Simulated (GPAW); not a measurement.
# AlAs with and without local fields

AlAs in the cubic space group F4̄3m, a = 5.661 Å. GPAW computed the response with LDA, in the random-phase approximation with local fields, on a mesh of 11 × 11 × 11 k-points, with Lorentzian lines of 0.30 eV full width, widened afterwards by a Gaussian of 0.42 eV to dampen the ripples of the k-mesh.

The dashed curve comes from the same bands and matrix elements, but takes the inner field as uniform.

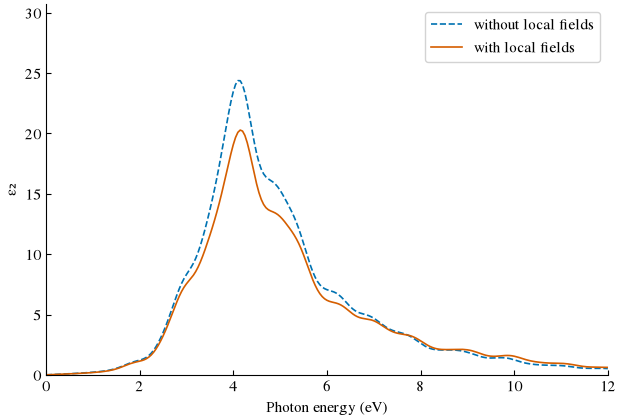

Local fields take the electrons' dielectric constant ε∞ from 10.30 to 9.23, a change of −10.4 %. Over the range shown they shrink the area under ε₂ by 11 %. The tallest peak of ε₂ stays near 4.2 eV while its height goes from 24.4 to 20.3.

Weak waves in the curves can still stem from the k-mesh. The attraction between electron and hole is left out; it would move strength to lower energies. The smallest gap of all, 1.39 eV on the mesh, is indirect; the weak absorption that sets in there needs phonons and is missing here. LDA as a rule gives too small gaps, so direct absorption probably starts at a higher energy in the real crystal.

Wall times in the study that this comes from, which may hold more runs than are used here (GPAW, LDA, AlAs, 2 atoms, cutoff 500 eV), all on 1 thread of Arm Neoverse V1, shared host:

| run | k-mesh | local-field cutoff | wall time |
| --- | --- | --- | --- |
| SCF | 7×7×7 | – | 4.3 s |
| states at fixed density | 11×11×11 | – | 41 s |
| dielectric function | 11×11×11 | 50 eV | 5 s |

Each time is that of one step. Some steps read the files of earlier runs, which need not all be listed here.
